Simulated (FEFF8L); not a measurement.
# Fine structure above the Sr K edge of SrRh₂ at several temperatures

SrRh₂, cubic, space group Fd3̄m (No. 227); a = 7.695 Å. The EXAFS of the Sr atoms was computed with FEFF from the structure: scattering paths within 6.5 Å, amplitude factor 1. Left: the oscillations, weighted by k². Right: the size of their Fourier transform over k from 3 to 14.5 1/Å. The nearest neighbours are 12 Rh at 3.19 Å, four Sr at 3.33 Å, 16 Rh at 5.00 Å and 12 Sr at 5.44 Å.

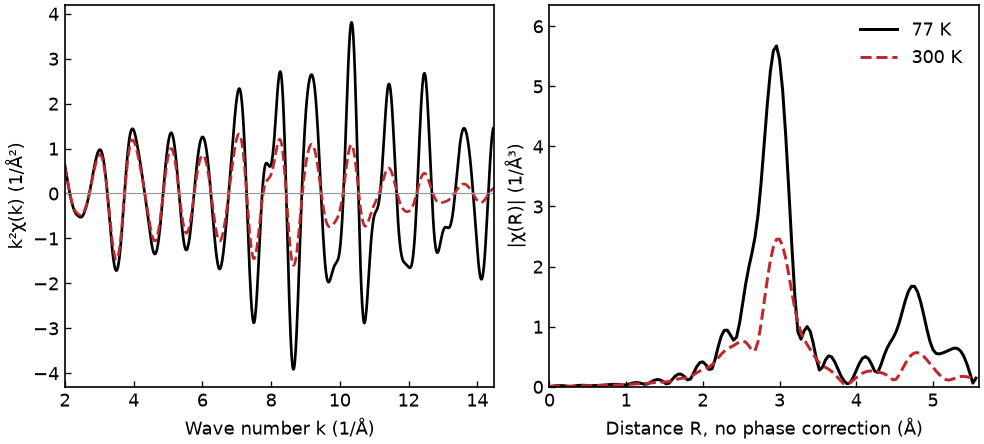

From 77 to 300 K the oscillations between 8 and 12 1/Å shrink to 36 % of their size, and the transform's peak at 2.95 Å, the highest at 77 K, to 43 %. The thermal motion of the atoms smears the distances, which damps the signal more the larger k is. Its size comes from a correlated Debye model with an assumed Debye temperature of 270 K, not from measured or computed vibrations. As all pairs share one Debye temperature, stiff bonds come out too soft and soft ones too stiff. One structure serves for all temperatures, so expansion and phase changes aren't included.

What the underlying runs cost (FEFF8L, SrRh2, core hole full), all on 1 thread of Intel Xeon Platinum 8488C (Sapphire Rapids), shared host:

| run | wall time |
| --- | --- |
| EXAFS paths | 8.1 s |
| EXAFS from stored paths | 0.05 s |

Each time is that of one step. Some steps read the files of earlier runs, which need not all be listed here.
